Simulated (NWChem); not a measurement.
# C2H2 (SMILES C#C) at B3LYP/6-31G(d) (spherical functions)

What is the vertical ionisation energy of C2H2 at B3LYP/6-31G* (spherical functions)? 

The results are computed with NWChem 7.3.0.

1 further run of the same task is left out (set aside as unsound or not needed).

**What was measured.**

From NIST CCCBDB, for the gas: vertical ionisation energy 11.49 eV.

The results are compared with them further down.

## (1) The molecule

The species is C2H2 (4 atoms), meant as a singlet with charge 0. As SMILES, `C#C`. The coordinates come from a PBE0-D4/def2-TZVP relaxation.

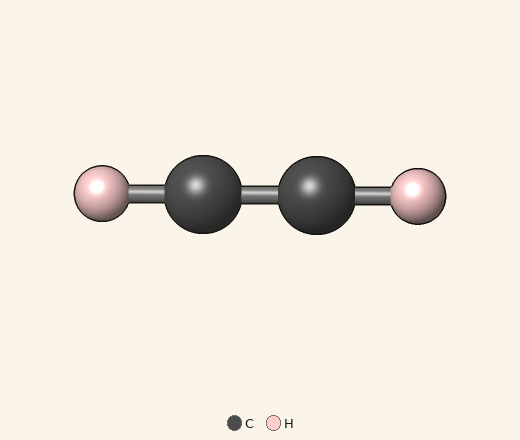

The structure, seen from a chosen angle (carbon dark grey, hydrogen pink).

## (2) The energy at B3LYP/6-31G(d) (spherical functions)

c2h2.nw

```
start c2h2
memory 2200 mb
charge 0
geometry noautosym nocenter noautoz
  C      0.155500    -0.542100     0.200400
  C     -0.155500     0.542100    -0.200400
  H      0.432200    -1.506500     0.556900
  H     -0.432200     1.506500    -0.556900
end
basis spherical bse
  * library 6-31G*
end
dft
  xc b3lyp
  grid xfine
  convergence energy 1e-08
  iterations 100
  mulliken
  noprint "final vectors analysis"
end
task dft energy
```

Launch:

```
nwchem c2h2.nw > c2h2.out
```

The program printed:

```text
[...]
          Wavefunction type:  closed shell.
          No. of atoms     :     4
          No. of electrons :    14
[...]
          Charge           :     0
          Spin multiplicity:     1
[...]
          AO basis - number of functions:    32
[...]
              XC Information
              --------------
                         B3LYP Method XC Potential
                     Hartree-Fock (Exact) Exchange  0.200
                        Slater Exchange Functional  0.800 local
                    Becke 1988 Exchange Functional  0.720 non-local
              Lee-Yang-Parr Correlation Functional  0.810
                  VWN I RPA Correlation Functional  0.190 local
[...]
 d= 0,ls=0.0,diis     1    -77.2991975985 -1.02D+02  1.37D-02  1.91D-01     0.4
[...]
 d= 0,ls=0.0,diis     7    -77.3236620604 -8.21D-11  7.11D-08  1.94D-12     2.2
         Total DFT energy =      -77.323662060408
      One electron energy =     -152.163391967408
           Coulomb energy =       61.518008793506
    Exchange-Corr. energy =      -11.523685497475
 Nuclear repulsion energy =       24.845406610968
[...]
      Total Density - Mulliken Population Analysis
     ---------------------------------------------
    Atom       Charge   Shell Charges
 -----------   ------   -------------------------------------------------------
    1 C    6     6.19   2.00  0.69  2.00  0.56  0.91  0.02
    2 C    6     6.19   2.00  0.69  2.00  0.56  0.91  0.02
    3 H    1     0.81   0.51  0.30
    4 H    1     0.81   0.51  0.30
[...]
```

Wall time 2.7 s (1 thread of Intel Xeon 6975P-C (Granite Rapids), shared host); peak memory 0.12 GiB.

## (3) The doublet cation, same level

m1.nw

```
start m1
title "C2H2 energy"
memory 2200 mb
charge 1

geometry units angstroms noautosym nocenter noautoz
C     0.155500   -0.542100    0.200400
C    -0.155500    0.542100   -0.200400
H     0.432200   -1.506500    0.556900
H    -0.432200    1.506500   -0.556900
end

basis "ao basis" spherical bse
* library 6-31G*
end

dft
xc b3lyp
mult 2
grid xfine
convergence energy 1e-08
maxiter 100
mulliken
print low
end

task dft energy
```

Launch:

```
nwchem m1.nw > m1.out
```

The program printed:

```text
[...]
 d= 0,ls=0.0,diis     1    -76.8746423613 -1.02D+02  8.82D-03  9.00D-02     0.6
[...]
 d= 0,ls=0.0,diis     7    -76.9141714066 -8.02D-09  9.67D-08  1.90D-11     3.5
[...]
         Total DFT energy =      -76.914171406586
      One electron energy =     -146.978806933861
           Coulomb energy =       56.436458168898
    Exchange-Corr. energy =      -11.217229252591
 Nuclear repulsion energy =       24.845406610968
[...]
      Total Density - Mulliken Population Analysis
     ---------------------------------------------
    Atom       Charge   Shell Charges
 -----------   ------   -------------------------------------------------------
    1 C    6     5.86   2.00  0.77  1.89  0.56  0.62  0.03
    2 C    6     5.86   2.00  0.77  1.89  0.56  0.62  0.03
    3 H    1     0.64   0.48  0.16
    4 H    1     0.64   0.48  0.16
[...]
      <S2> =      0.7515 (Exact =     0.7500)
[...]
```

Wall time 4.2 s (1 thread of Intel Xeon 6975P-C (Granite Rapids), shared host); peak memory 0.12 GiB.

## (4) Outcome

Level: B3LYP/6-31G* (spherical functions).

| quantity | value |
| --- | --- |
| singlet C2H2: total energy | -77.32366 Eh |
| singlet C2H2: dipole moment | 0.00 D |
| doublet cation: total energy | -76.91417 Eh |
| doublet cation: ⟨S²⟩ | 0.751 |
| vertical ionisation energy (to the doublet cation) | 11.143 eV |

What this shows: Removing an electron at fixed nuclei costs 11.14 eV (1075 kJ/mol). The measured vertical value is 11.49 eV (NIST CCCBDB): this level is 0.35 eV (3 %) too low. Mulliken charges (singlet C2H2) run from -0.19 on C1 to +0.19 on H3; they depend strongly on the basis. Mulliken charges (doublet cation) run from +0.14 on C1 to +0.36 on H3; they depend strongly on the basis.
